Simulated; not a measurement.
# H_i (bond centre, by F) (0) in a 54-atom cell of KF (Fm-3m), part 2 of 2

Aim: the structure, spin and electronic states of H_i (bond centre, by F) in KF (Fm-3m) with charge 0. The model is a cell of 54 host atoms with 1 H put in.

Plane-wave PAW DFT, PBEsol; relaxation and single points of a defect supercell.

So far: The structure; Relaxing the atoms, PBEsol.

### Step 2. Relaxing the atoms, PBEsol (continued)

Level of this step: plane-wave PAW DFT, PBEsol; relaxation of all atoms of a defect supercell; PAW set soft_1.

Step by step:

```
step  energy less that of the first step (eV)  largest force component (eV/Å)
   1                                   0.0000                          9.8524
   2                                  -1.7604                          5.4956
   3                                  -3.1598                          1.7419
   4                                  -3.6243                          0.4403
   5                                  -3.7023                          0.1675
   6                                  -3.7417                          0.0912
   7                                  -3.7696                          0.0944
   8                                  -3.7816                          0.1235
   9                                  -3.8229                          0.0854
  10                                  -3.8617                          0.0779
  11                                  -3.8896                          0.0522
  12                                  -3.9094                          0.0547
  13                                  -3.9265                          0.0429
  14                                  -3.9378                          0.0646
  15                                  -3.9382                          0.0680
  16                                  -3.9442                          0.0053
  17                                  -3.9442                          0.0053
```

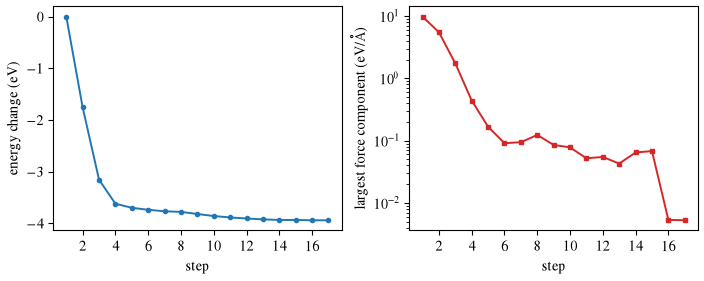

Energy and largest force along the relaxation.

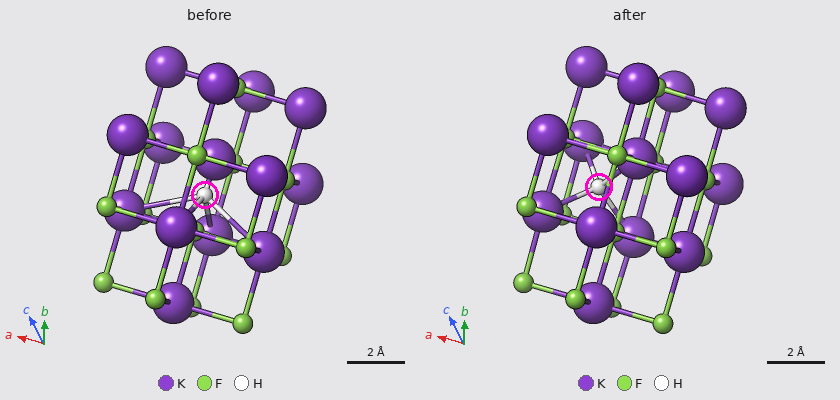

Before and after: the atoms that start within 5 Å of the centre. H55, which moves most, is ringed if it is among them.

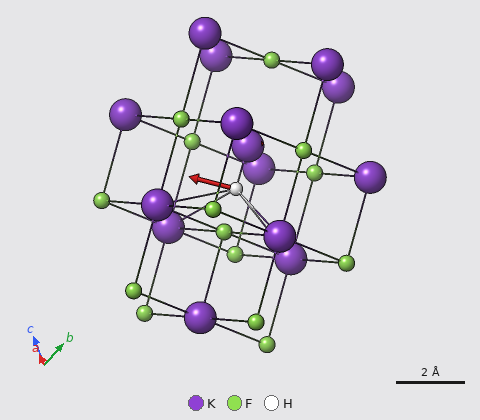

Displacements in the relaxation from the typed sites near the centre, scaled, the mean shift taken out; the longest in the cell stands for 1.86 Å.

The atoms that moved most (Å, from the sites as typed, ahead of the random displacement, the mean shift of all atoms taken out):

```
atom      dx      dy      dz  length
 H55   0.007   1.312  -1.313   1.856
 K35   0.048  -0.075   0.075   0.116
 K29  -0.051  -0.076  -0.025   0.095
 K47  -0.051   0.025   0.075   0.094
 K25   0.055   0.031  -0.031   0.071
 F28  -0.022  -0.047   0.047   0.070
 F30   0.022  -0.002   0.045   0.050
 F12   0.022  -0.045   0.002   0.050
```

The largest force component ends at 0.0053 eV/Å, within the tolerance of 0.02 eV/Å. The energy fell by 3.94 eV, counted from the randomly displaced start.

Neighbours of H55 at the end:

```
atom  distance (Å)
 F24         2.330
 F12         2.332
 F30         2.333
 F28         2.353
 K25         2.380
 K29         2.390
 K47         2.390
 K35         2.392
```

### Step 3. Single point

Defect states can disperse in a cell of this size, so the energy is taken again at a 2×2×2 shifted mesh, on the relaxed structure. This run also reports how far each state near the gap is spread, and the spin density at the nuclei.

The sampling is now a 2×2×2 shifted mesh.

q0_M1.point/input.yaml reads:

```yaml
crystal:
  checkpoint: "../q0_M1.relax.run"
  host: checkpoint
basis:
  ecutwfc: 420
  xc_grid: 2
hamiltonian:
  xc: pbesol
  pseudopotentials: { kind: paw, paw: { folder: soft_1 }, xc_functional: pbe }
kpoints:
  mp_grid: { grid: [2, 2, 2], shift: [0.5, 0.5, 0.5] }
magnetization:
  spin_polarized: true
  initial_magnetization: 1
  spin_locking: { lock_magnetization: hard }
scf:
  occupations: { method: fermi_dirac, width: 0.01 }
  max_iter: 60
output:
  forces: true
  eigenvalues: true
  charged_corrections:
    epsilon: 2.02
    static_epsilon: 6.21
    defect_position: [0.416667, 0.583333, 0.583333]
  eigenstates: { localisation: true }
  populations: true
  efg: {}
checkpoint:
  read: "../q0_M1.relax.run"
  write: "../q0_M1.point.run"
  compress: false
  write_wavefunctions: false
  write_every: 100000
```

The run is started by

```bash
dft run input.yaml --threads 4 --pin off --max-ram 7536MiB --backend cpu --events-out ev --progress --plain --runs-dir out
```

Numbers of over 12 decimals in the logs are rounded to 6 here.

What it wrote:

```text
[...]
crystal.checkpoint: the structure is that of <dir>, a `relax` run, at its step 17: its result, under pbesol at a charge of 0 e; 55 atoms read, 0 with a starting moment; crystal.structure_sha256 for this input is
[...]
Crystal: 55 atoms, lattice volume = 1009.949 Å³
Basis set: ecut = 420 eV, 19795 PW (Γ), exchange–correlation on 160×160×160 points (8 copies of the dense FFT grid, shifted against one another)
Bands: 272, of which v1, the nominal top of the filled ones, is band 217 counted from 1 (216 counted from 0)
Symmetry: 1 space group operations
[...]
k-points: 4 of 8 (time reversal used)
[...]
Starting moments: Σ|m| = 1 μB on 55 of 55 sites; this step starts from the density that it was given
[...]
SCF iter   5: F=-62628.928201 eV  HF=-62628.928202 eV  |F-HF|=4.98e-9  |Δ(HF+E_count)|=   3.19e-8  Δρ=6.29e-7 (↑5.70e-7 ↓6.29e-7)  dr2=8.91e-9  dr2_m=4.97e-11  M=1.000 μB ∫|m|=1.038 μB  ethr=4.97e-12  ⟨swp⟩=3.1  Hψ=4690  notcnv=0
SCF 1 converged in 5 iterations: F = -62628.928201 eV  dr2 = 8.91e-9
[...]
SCF converged after 5 iterations
Magnetization: 1.0000 μB (217.0000 up, 216.0000 down)
Absolute magnetization: 1.0385 μB (∫|ρ↑−ρ↓|, with the PAW one-centre terms)
[...]
Per-site moments (μB) at R_I (Å): [(1.2830570273283666e-5, 1.090399), (0.00016781, 1.079231), (1.304042136638154e-5, 1.089993), [... 52 left out ...]
Free energy (F): -62628.928201 eV
[...]
Internal energy: -62628.928201 eV  (E = F + TS)
E sigma→0 (E₀):  -62628.928201 eV
Fermi energy:    4.503369 (↑ 5.524246, ↓ 3.690125) eV
[...]
--- Forces (eV/Å), atoms counted from 1 ---
  atom   1  K     -0.00003152     0.00008278    -0.00005352
  atom   2  F      0.00030169     0.00060717     0.00036447
  [... 9 atoms left out ...]
  atom  12  F      0.00242954    -0.00212007    -0.00205901
  [... 3 atoms left out ...]
  atom  16  F      0.00020456     0.00022926    -0.00007419
  [... 11 atoms left out ...]
  atom  28  F     -0.00323131    -0.00234734     0.00154012
  [... 1 atom left out ...]
  atom  30  F      0.00264728     0.00214482     0.00194550
  [... 2 atoms left out ...]
  atom  33  K      0.00013701     0.00123382    -0.00061853
  atom  34  F      0.00024250     0.00001495    -0.00021389
  atom  35  K      0.00294893     0.00006219    -0.00004919
  [... 11 atoms left out ...]
  atom  47  K     -0.00042816     0.00190385     0.00035541
  [... 3 atoms left out ...]
  atom  51  K      0.00012185     0.00058631    -0.00129394
  [... 3 atoms left out ...]
  atom  55  H     -0.00374970    -0.00493824     0.00529799
  max |Σ_I F_I| component: 1.36e-6 eV/Å
--- PAW observables at the nuclei: V_zz in 10²¹ V/m², potentials from the cell's mean, atoms counted from 1 ---
  [... 22 lines on atoms farther from the defect left out ...]
  atom  12  F  V_zz =    +0.700856   η = 0.0178   by run symmetry: allowed
            electrostatic potential = -736.193457 V   contact ρ = 3116.301260 e/Å³   contact ρ_s (e/Å³): all electrons +0.220642, valence +0.300870
  [... 6 lines on atoms farther from the defect left out ...]
  atom  16  F  V_zz =    -0.122125   η = 0.1653   by run symmetry: allowed
[...]
atom  28  F  V_zz =    +0.637357   η = 0.0083   by run symmetry: allowed
[...]
atom  30  F  V_zz =    +0.698812   η = 0.0197   by run symmetry: allowed
[...]
atom  33  K  V_zz =    -0.180053   η = 0.1174   by run symmetry: allowed
[...]
atom  34  F  V_zz =    -0.121968   η = 0.1522   by run symmetry: allowed
[...]
atom  35  K  V_zz =    -0.418300   η = 0.0380   by run symmetry: allowed
[...]
atom  47  K  V_zz =    -0.417383   η = 0.0156   by run symmetry: allowed
[...]
atom  51  K  V_zz =    -0.180843   η = 0.1120   by run symmetry: allowed
[...]
atom  55  H  V_zz =    +0.009937   η = 0.1841   by run symmetry: allowed
[...]
--- Band table (eV; the first three rows and the last of 8) ---
[...]
[... further k-points left out ...]
--- Löwdin populations: 55 sites ---
  site symbol       q [e]    m [muB]
     0      K      8.1432     0.0000
     1      F      7.7737     0.0002
  [... 9 atoms left out ...]
    11      F      7.7559     0.0338
  [... 3 atoms left out ...]
    15      F      7.7737     0.0002
  [... 11 atoms left out ...]
    27      F      7.7570     0.0319
  [... 1 atom left out ...]
    29      F      7.7559     0.0337
  [... 2 atoms left out ...]
    32      K      8.1431     0.0006
    33      F      7.7737     0.0002
    34      K      8.1460     0.0096
  [... 11 atoms left out ...]
    46      K      8.1460     0.0096
  [... 3 atoms left out ...]
    50      K      8.1431     0.0006
  [... 3 atoms left out ...]
    54      H      1.0553     0.8064
  spilling = 0.005195 (of n_electrons = 433.000000)
```

It took 2.9 min on 4 threads of Intel Xeon Platinum 8259CL at 2.50GHz (Skylake/Cascade Lake), shared host; peak memory 5.3 GiB; 10 min of CPU time.

Under PBEsol at a 2×2×2 shifted mesh the largest force component on this structure is 0.01 eV/Å.

States next to the filling edge at the first k-point, on the run's own zero (eigenstates.tsv). The participation number counts the atoms that a state is spread over, of 55; bands count from 0.

```
spin  band  energy (eV)  occupation  participation  largest share on  share
down   210        1.434        1.00           14.1               F30   0.14
down   211        1.434        1.00           14.2               F28   0.14
down   212        1.435        1.00           12.6               F28   0.14
down   213        1.442        1.00           13.1               F30   0.17
down   214        1.479        1.00           18.6               F24   0.11
down   215        1.479        1.00           18.2               F28   0.13
down   216        5.895        0.00            2.2               H55   0.66
down   217        7.983        0.00           54.2               H55   0.02
down   218        9.233        0.00           53.5               F32   0.02
down   219        9.816        0.00           49.6               K25   0.03
down   220        9.816        0.00           49.6               K35   0.03
  up   211        1.420        1.00           16.5                F4   0.12
  up   212        1.421        1.00           15.9               F50   0.13
  up   213        1.423        1.00           15.3               F28   0.12
  up   214        1.462        1.00           25.6               F52   0.07
  up   215        1.462        1.00           24.8               F28   0.07
  up   216        3.099        1.00            3.3               H55   0.50
  up   217        7.931        0.00           54.0                F4   0.02
  up   218        9.221        0.00           53.7               F32   0.02
  up   219        9.807        0.00           49.4               K25   0.03
  up   220        9.808        0.00           49.4               K35   0.03
  up   221        9.870        0.00           48.9                K3   0.04
```

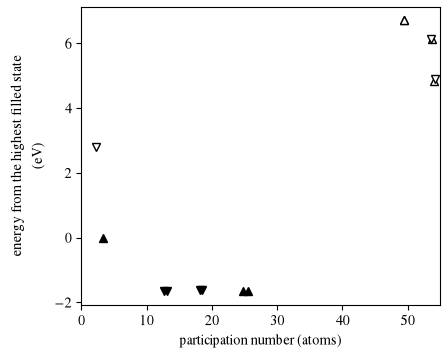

States next to the filling edge at the first k-point: energy against spread. Filled marks are occupied, open marks empty; triangles up and down are the spins.

Under PBEsol at the first k-point of a 2×2×2 shifted mesh, the highest filled state is spin up, spread over 3 of 55 atoms, and the lowest empty one, 2.80 eV above it, is spin down, spread over 2 of 55 atoms.

Valence electrons by atom (Löwdin), nearest atoms first, with the excess over far atoms of the same element, which can also hold differences between inequivalent host sites (the log counts sites from 0):

```
atom  distance from the centre (Å)  electrons  excess
 F28                          1.35      7.757  -0.017
 K35                          1.37      8.146   0.003
 H55                          1.86      1.055       -
 F30                          2.97      7.756  -0.018
 F12                          2.98      7.756  -0.018
 K51                          2.99      8.143   0.000
 K33                          3.00      8.143   0.000
 F34                          3.00      7.774   0.000
```

The largest moments in the atoms' spheres: H55 0.69, F24 0.04, F12 0.04, F30 0.04, F28 0.04, K25 0.01 μB.

Contact couplings A = (2/3) μ0 ge μB gN μN ρs / (2S h), for each element's most abundant magnetic isotope:

```
atom  isotope  distance from the centre (Å)  contact spin density (e/Å³)  A (MHz)
 H55       1H                          1.86                         2.04   1350.4
 F24      19F                          3.99                        0.222    138.4
 F12      19F                          2.98                        0.221    137.6
 F30      19F                          2.97                        0.220    137.1
 F28      19F                          1.35                        0.207    128.9
 K25      39K                          4.04                        0.237      7.3
 K29      39K                          3.02                        0.230      7.1
 K47      39K                          3.01                        0.230      7.1
 K35      39K                          1.37                        0.229      7.1
  F8      19F                          5.46                       9.8e-4      0.6
```

From the caveats of place-levels on the PBEsol run of this state at a 2×2×2 shifted mesh, each cut to its opening words:

- charge 0 (1 μB): its alignment with the host at atomic sites is doubtful: the cell is too small to show whether the defect's potential has decayed: take a larger one
- charge 0 (1 μB): flagged: stability check not made

### Step 4. Summary of results

| Property | Result |
| --- | --- |
| charge | 0 |
| total moment | 1.00 μB, locked in the input |
| energy gained in the first finished relaxation of this state as set up | 3.94 eV, from the start as set up |
| largest displacement from the places given at the start | 1.86 Å |
| neighbours of H55 | F 2.33, F 2.33, F 2.33, F 2.35, K 2.38, K 2.39, K 2.39, K 2.39 Å |
| highest filled state at the first k-point | spin up, spread over 3 of 55 atoms |
| lowest empty state at the first k-point | 2.80 eV above it, spin down, spread over 2 of 55 atoms |
| largest moment in an atom's sphere | 0.69 μB on H55 |
| largest contact hyperfine coupling | 1350 MHz (1H, H55) |

**Reading.** At charge 0 the cell relaxes by 3.94 eV from its start (a figure that depends in part on that start) in its first finished relaxation; after the last one (PBEsol) atoms stand up to 1.86 Å from the places given at the start; at the first k-point the highest filled state is spread over 3 of 55 atoms and the lowest empty one lies 2.80 eV above it. place-levels (PBEsol) holds charge 0 at 1 μB, and puts (+1/0) at 5.18 eV (no change of the lowest state) and (0/−1) at 4.19 eV (no change of the lowest state) above the valence top, with a gap of 6.15 eV. The energy fell by 3.944 eV from the randomly displaced start; against the sites as typed, H55 ends farthest off, by 1.86 Å, once the mean shift is taken out. H55 ends 1.86 Å from where it was put, so the defect's name tells the start alone. Keep in mind: PBEsol makes the gap too small and tends to spread out bound carriers.

[Logs are printed without paths, hosts, clocks, repeated set-up lines and the standing remarks that a program may print on its own settings, such as how far it seeks lower states.]

[Hosts, paths, dates, database ids (printed as entryN), source tags and the programs' standing remarks are cut or masked in the printed files.]

[A defect's name tells the site on which it was built; relaxed atoms can leave that site.]

[For some hosts the program warned that the k-mesh of the response run may be too coarse for force constants and the static dielectric constant; such warnings are not shown here.]
